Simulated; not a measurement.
Run report: C₂H₈N₂Zn, molecular dynamics (part 1 of 2)

The run: molecular dynamics of C₂H₈N₂Zn, SMILES C[N](C)[Zn][NH2]. Method and program: RKS revPBE-d3bj/6-31G*.

The geometry comes from this level: PBE0-D4/def2-TZVP. Figures and captions count atoms from 1; the log counts them from 0 in places.

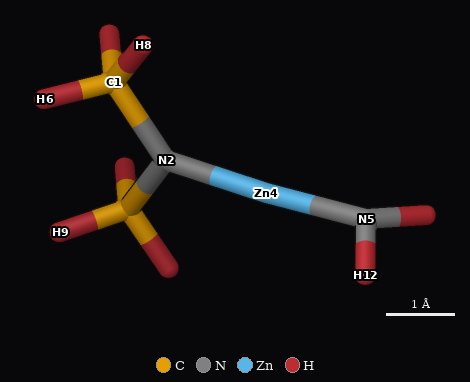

The starting structure (stick view, seen at a tilt; atoms are numbered from 1 in the order of the input). Sticks mark near contacts. Bond lengths as drawn: C–H 1.09 to 1.10 Å, C–N 1.44 Å, H–N 1.01 Å and N–Zn 1.80 to 1.81 Å.

**The input**
```yaml
crystal:
  periodic: [false, false, false]
  atoms:
    - {symbol: C, position_ang: [-1.323419, -1.131349, 0.007956]}
    - {symbol: N, position_ang: [-0.063571, -0.441909, 0.057285]}
    - {symbol: C, position_ang: [1.034575, -1.329123, 0.322696]}
    - {symbol: Zn, position_ang: [0.117608, 1.336638, -0.184424]}
    - {symbol: N, position_ang: [0.170183, 3.126596, -0.444075]}
    - {symbol: H, position_ang: [-1.550003, -1.643023, 0.958021]}
    - {symbol: H, position_ang: [-1.339668, -1.903169, -0.779316]}
    - {symbol: H, position_ang: [-2.148459, -0.443835, -0.194920]}
    - {symbol: H, position_ang: [0.919361, -1.850119, 1.287659]}
    - {symbol: H, position_ang: [1.985045, -0.790480, 0.356470]}
    - {symbol: H, position_ang: [1.128767, -2.110534, -0.449611]}
    - {symbol: H, position_ang: [0.437436, 3.709746, 0.335366]}
    - {symbol: H, position_ang: [0.632145, 3.470573, -1.273096]}
basis:
  gaussian: {orbitals: "6-31G*"}
hamiltonian: {xc: {name: revPBE}, dispersion: d3bj}
md: {timestep: 1 fs, n_steps: 20, ensemble: nve, temperature: 300, initial_velocities: maxwell_boltzmann, seed: 681}
```

Machine: 4 threads of Arm Neoverse V1, 23 GiB of memory available, shared host.

Command:
```bash
dft run in.yaml --threads 4 --pin off --events-out ev --progress --plain --max-ram 11315MiB
```

**The program's output**
```
Functional definition: revPBE
  name "revPBE"
  cite "Zhang & Yang, Phys. Rev. Lett. 80, 890 (1998) doi:10.1103/PhysRevLett.80.890"
  cite "Perdew, Burke & Ernzerhof, Phys. Rev. Lett. 77, 3865 (1996) doi:10.1103/PhysRevLett.77.3865"
  parameter kappa = 1.245
  parameter beta = 0.06672455060314922
  exchange = pbe_x(kappa = kappa, mu = beta*pi^2/3)
  correlation = pbe_c(beta = beta)
1436 factors; their error is unknown
mean field evaluation 1: about -53568.8331 eV, gradient 1.1e2 eV
mean field evaluation 2: about -53472.1494 eV, gradient 2.1e2 eV
mean field evaluation 4: about -53589.4926 eV, gradient 2.5e1 eV
mean field evaluation 8: about -53590.5398 eV, gradient 3.3e-1 eV
mean field evaluation 16: about -53590.4740 eV, gradient 3.3e-3 eV
mean field -53590.47397948 eV, -1969.4135938181 hartree, gradient 3.1e-5 eV, S^2 0.000000; 0 other end points of the search recorded, 0 dependent functions left out
the calculation of the forces begins
reference -53590.47403505 eV, -1969.4135958601 hartree; 32, 32 occupied and 80, 80 virtual orbitals, 1436 factors
md step     0: t =     0.00 fs  T =   300.0 K  F+E_penalty+E_count = -53591.09550184 eV  E_kin = 0.426558 eV  conserved = -53590.66894384 eV  (30 SCF iters)
these checks for a lower state are left out or cut short: starts, cluster_reference, orbital_swaps, neighbouring_geometries, increment
1436 factors; their error is unknown
mean field -53590.43868313 eV, -1969.4122967009 hartree, gradient 1.4e-5 eV, S^2 0.000000; 0 other end points of the search recorded, 0 dependent functions left out
[... from here on the field's lines of each further geometry are left out, up to the last ...]
md step     1: t =     1.00 fs  T =   277.4 K  F+E_penalty+E_count = -53591.06005967 eV  E_kin = 0.394437 eV  conserved = -53590.66562227 eV  (33 SCF iters, 3 dispersion substeps)
md step     2: t =     2.00 fs  T =   194.3 K  F+E_penalty+E_count = -53590.93338086 eV  E_kin = 0.276313 eV  conserved = -53590.65706745 eV  (33 SCF iters, 3 dispersion substeps)
md step     3: t =     3.00 fs  T =   131.0 K  F+E_penalty+E_count = -53590.83936521 eV  E_kin = 0.186214 eV  conserved = -53590.65315137 eV  (33 SCF iters, 3 dispersion substeps)
md step     4: t =     4.00 fs  T =   129.1 K  F+E_penalty+E_count = -53590.83939616 eV  E_kin = 0.183607 eV  conserved = -53590.65578944 eV  (33 SCF iters, 3 dispersion substeps)
md step     5: t =     5.00 fs  T =   163.2 K  F+E_penalty+E_count = -53590.89399158 eV  E_kin = 0.232052 eV  conserved = -53590.66193935 eV  (33 SCF iters, 3 dispersion substeps)
md step     6: t =     6.00 fs  T =   173.8 K  F+E_penalty+E_count = -53590.91213712 eV  E_kin = 0.247085 eV  conserved = -53590.66505162 eV  (33 SCF iters, 3 dispersion substeps)
md step     7: t =     7.00 fs  T =   138.6 K  F+E_penalty+E_count = -53590.85620223 eV  E_kin = 0.197000 eV  conserved = -53590.65920207 eV  (33 SCF iters, 3 dispersion substeps)
md step     8: t =     8.00 fs  T =   114.0 K  F+E_penalty+E_count = -53590.81505252 eV  E_kin = 0.162083 eV  conserved = -53590.65296933 eV  (33 SCF iters, 3 dispersion substeps)
md step     9: t =     9.00 fs  T =   154.0 K  F+E_penalty+E_count = -53590.87637544 eV  E_kin = 0.218978 eV  conserved = -53590.65739792 eV  (33 SCF iters, 3 dispersion substeps)
md step    10: t =    10.00 fs  T =   221.1 K  F+E_penalty+E_count = -53590.97891772 eV  E_kin = 0.314335 eV  conserved = -53590.66458302 eV  (33 SCF iters, 3 dispersion substeps)
md step    11: t =    11.00 fs  T =   245.9 K  F+E_penalty+E_count = -53591.01476454 eV  E_kin = 0.349589 eV  conserved = -53590.66517550 eV  (33 SCF iters, 3 dispersion substeps)
md step    12: t =    12.00 fs  T =   217.4 K  F+E_penalty+E_count = -53590.96925715 eV  E_kin = 0.309154 eV  conserved = -53590.66010282 eV  (33 SCF iters, 3 dispersion substeps)
md step    13: t =    13.00 fs  T =   181.0 K  F+E_penalty+E_count = -53590.91344464 eV  E_kin = 0.257361 eV  conserved = -53590.65608359 eV  (33 SCF iters, 3 dispersion substeps)
md step    14: t =    14.00 fs  T =   174.0 K  F+E_penalty+E_count = -53590.90499841 eV  E_kin = 0.247335 eV  conserved = -53590.65766378 eV  (33 SCF iters, 3 dispersion substeps)
md step    15: t =    15.00 fs  T =   182.5 K  F+E_penalty+E_count = -53590.92152495 eV  E_kin = 0.259544 eV  conserved = -53590.66198048 eV  (33 SCF iters, 3 dispersion substeps)
md step    16: t =    16.00 fs  T =   171.2 K  F+E_penalty+E_count = -53590.90492769 eV  E_kin = 0.243448 eV  conserved = -53590.66147923 eV  (33 SCF iters, 3 dispersion substeps)
md step    17: t =    17.00 fs  T =   147.1 K  F+E_penalty+E_count = -53590.86606718 eV  E_kin = 0.209129 eV  conserved = -53590.65693771 eV  (33 SCF iters, 3 dispersion substeps)
md step    18: t =    18.00 fs  T =   146.0 K  F+E_penalty+E_count = -53590.86608956 eV  E_kin = 0.207542 eV  conserved = -53590.65854802 eV  (31 SCF iters, 3 dispersion substeps)
md step    19: t =    19.00 fs  T =   159.0 K  F+E_penalty+E_count = -53590.88783071 eV  E_kin = 0.226131 eV  conserved = -53590.66169959 eV  (33 SCF iters, 3 dispersion substeps)
the calculation of the forces begins
reference -53590.27352933 eV, -1969.4062274108 hartree; 32, 32 occupied and 80, 80 virtual orbitals, 1436 factors
1436 factors; their error is unknown
mean field evaluation 192: about -53590.3413 eV, gradient 3.4e-1 eV
mean field -53590.27347403 eV, -1969.4062253785 hartree, gradient 3.7e-5 eV, S^2 0.000000; 1 other end points of the search recorded, 0 dependent functions left out
the calculation of the forces begins
reference -53590.27352933 eV, -1969.4062274108 hartree; 32, 32 occupied and 80, 80 virtual orbitals, 1436 factors
md step    20: t =    20.00 fs  T =   160.8 K  F+E_penalty+E_count = -53590.88851244 eV  E_kin = 0.228637 eV  conserved = -53590.65987514 eV  (31 SCF iters, 3 dispersion substeps)
```

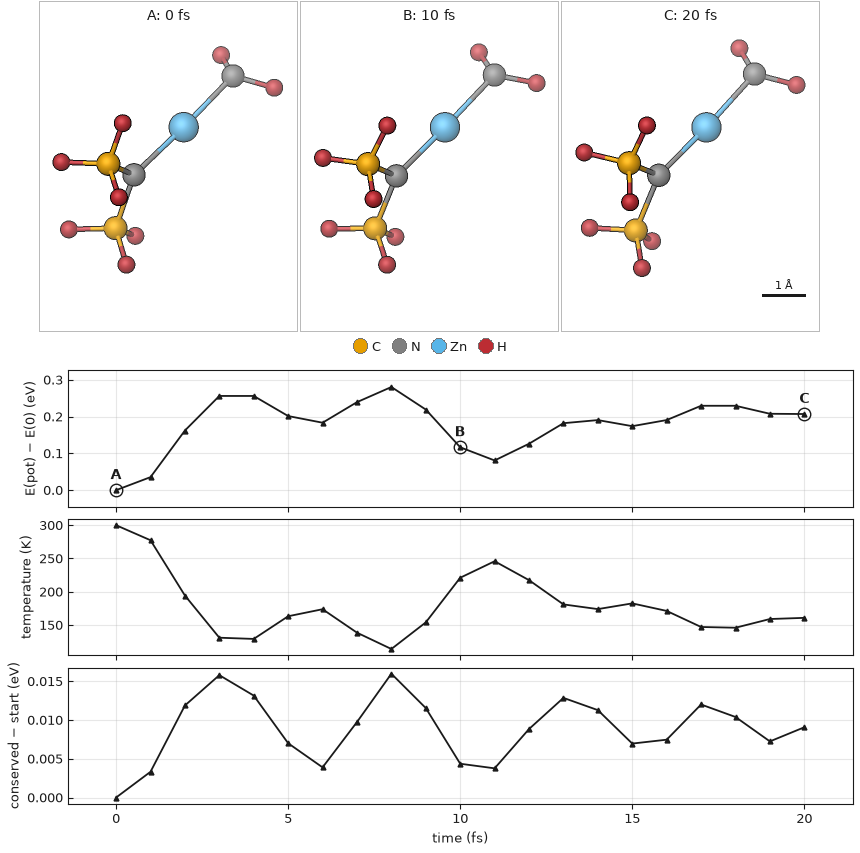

Frames of the molecular dynamics (ball-and-stick, seen at a tilt) above the curves, on which the letters mark them. The trajectory kept here has 21 frames over 20 fs. The temperature starts at 300 K, ranges from 114 to 300 K and averages 182 K over the second half. The potential energy ends 0.207 eV above its first value. The conserved quantity stays within 0.016 eV. After an unweighted best fit of the last frame on the first, the root-mean-square displacement is 0.15 Å, and H6 has moved furthest (0.26 Å).

```
Total energy: -53590.88856774 eV, -1969.4288296554 hartree
Atom 0 at    -1.319622    -1.139579    -0.025258 Å, force    -0.920305     0.298032     0.804873 eV/Å
Atom 1 at    -0.087294    -0.412531     0.119804 Å, force     1.637675    -0.626631     0.230183 eV/Å
Atom 2 at     1.039787    -1.402070     0.330486 Å, force    -2.667409    -0.392606     0.560694 eV/Å
Atom 3 at     0.135600     1.350410    -0.181356 Å, force     0.029427    -0.155832     0.002532 eV/Å
Atom 4 at     0.119993     3.133128    -0.470237 Å, force     0.193031     0.308720     0.250699 eV/Å
Atom 5 at    -1.411276    -1.866987     0.823623 Å, force    -0.362968     0.282879    -0.094301 eV/Å
Atom 6 at    -1.414338    -1.738710    -0.923449 Å, force     0.323647    -0.596489    -0.949380 eV/Å
Atom 7 at    -2.219169    -0.472189    -0.073832 Å, force     0.441900    -0.123197     0.414188 eV/Å
Atom 8 at     0.875212    -2.043624     1.266333 Å, force     0.096060     0.803157    -0.553247 eV/Å
Atom 9 at     2.001193    -0.974201     0.356125 Å, force     1.499566     1.108551     0.245255 eV/Å
Atom 10 at     1.054879    -2.130815    -0.477914 Å, force    -0.039117    -0.435464    -0.679616 eV/Å
Atom 11 at     0.486882     3.778336     0.258573 Å, force    -0.215350    -0.450472    -0.515599 eV/Å
Atom 12 at     0.444009     3.462366    -1.390167 Å, force    -0.016157    -0.020647     0.283718 eV/Å
Dipole moment:     0.229078     0.046687    -0.057633 e Å
```

**Trajectory as extended XYZ (Å, eV, eV/Å), 16 of the 21 frames kept, from step=0 to step=20**
```
13
Properties=species:S:1:pos:R:3:forces:R:3 step=0 time_fs=0.0 energy=-53591.09550 temperature=300.0
C    -1.3234   -1.1313    0.0080   -0.1839  -0.0870  -0.0081
N    -0.0636   -0.4419    0.0573    0.0547   0.9361  -0.1349
C     1.0346   -1.3291    0.3227    0.1542  -0.1150   0.0356
Zn    0.1176    1.3366   -0.1844    0.0764  -0.0830   0.0218
N     0.1702    3.1266   -0.4441   -0.4772  -0.7569   0.0548
H    -1.5500   -1.6430    0.9580   -0.0942  -0.1919   0.3330
H    -1.3397   -1.9032   -0.7793   -0.0193  -0.2824  -0.2758
H    -2.1485   -0.4438   -0.1949   -0.2532   0.2810  -0.0726
H     0.9194   -1.8501    1.2877   -0.0299  -0.1961   0.3422
H     1.9850   -0.7905    0.3565    0.3094   0.2318   0.0028
H     1.1288   -2.1105   -0.4496    0.0430  -0.2861  -0.2675
H     0.4374    3.7097    0.3354    0.1538   0.3435   0.4480
H     0.6321    3.4706   -1.2731    0.2662   0.2061  -0.4791
13
Properties=species:S:1:pos:R:3:forces:R:3 step=1 time_fs=1.0 energy=-53591.06006 temperature=277.4
C    -1.3245   -1.1336    0.0076    0.2851  -0.4972  -0.3943
N    -0.0573   -0.4441    0.0614   -0.4674   1.1427  -0.1763
C     1.0255   -1.3327    0.3218    1.3229   0.2298  -0.5618
Zn    0.1183    1.3372   -0.1844    0.1071  -0.1132   0.0604
N     0.1672    3.1275   -0.4445    0.2237   0.2854   0.1436
H    -1.5612   -1.6469    0.9511    0.0093  -0.3285   0.3742
H    -1.3180   -1.9075   -0.8075   -0.1818   0.1531   0.2176
H    -2.1427   -0.4454   -0.1639   -0.4938   0.4805  -0.2990
H     0.9130   -1.8276    1.2820   -0.0698  -0.5785   0.7349
H     2.0025   -0.7766    0.3684   -0.4797  -0.2859  -0.1134
H     1.1217   -2.1188   -0.4708    0.0468   0.0315   0.1634
H     0.4440    3.7410    0.3490   -0.1360  -0.4251  -0.5709
H     0.6325    3.4709   -1.3018   -0.1663  -0.0944   0.4217
13
Properties=species:S:1:pos:R:3:forces:R:3 step=3 time_fs=3.0 energy=-53590.83936 temperature=131.0
C    -1.3258   -1.1394    0.0057    0.5158  -0.6201  -0.6615
N    -0.0460   -0.4459    0.0693   -1.3810   1.3630  -0.2495
C     1.0112   -1.3391    0.3183    2.5878   0.2567  -0.7223
Zn    0.1199    1.3383   -0.1845    0.1458  -0.1096   0.1167
N     0.1621    3.1304   -0.4452    0.8462   1.2058   0.0200
H    -1.5821   -1.6647    0.9472    0.2631  -0.3504   0.1138
H    -1.2815   -1.9087   -0.8536   -0.4787   0.6640   0.8536
H    -2.1457   -0.4344   -0.1120   -0.3615   0.3382  -0.5396
H     0.8982   -1.8015    1.2932   -0.0350  -0.8364   0.6571
H     2.0186   -0.7604    0.3879   -1.1962  -0.8226  -0.2895
H     1.1089   -2.1319   -0.5049    0.0460   0.4192   0.7704
H     0.4513    3.7864    0.3538   -0.3835  -1.1539  -1.4001
H     0.6257    3.4669   -1.3410   -0.5688  -0.3536   1.3308
13
Properties=species:S:1:pos:R:3:forces:R:3 step=4 time_fs=4.0 energy=-53590.83940 temperature=129.1
C    -1.3258   -1.1431    0.0040    0.2981  -0.2998  -0.5014
N    -0.0416   -0.4455    0.0730   -1.7036   1.3645  -0.2699
C     1.0070   -1.3419    0.3157    2.6329   0.0137  -0.2096
Zn    0.1207    1.3388   -0.1844    0.1405  -0.0675   0.1346
N     0.1603    3.1330   -0.4455    0.7104   0.9483  -0.0787
H    -1.5894   -1.6788    0.9477    0.3805  -0.2526  -0.1064
H    -1.2695   -1.9005   -0.8656   -0.5745   0.6714   0.8926
H    -2.1533   -0.4232   -0.0934   -0.0472   0.0315  -0.5687
H     0.8901   -1.8003    1.3092    0.0301  -0.7068   0.1711
H     2.0105   -0.7633    0.3939   -1.1039  -0.8233  -0.3273
H     1.1031   -2.1331   -0.5121    0.0506   0.4214   0.8475
H     0.4498    3.7934    0.3370   -0.3224  -1.0198  -1.1504
H     0.6147    3.4602   -1.3427   -0.4914  -0.2811   1.1665
```

Time and hardware: the run behind this (13 atoms in its input) took 39 s on 4 threads of Arm Neoverse V1. The machine was shared, so the time is rough. The program was a development build.
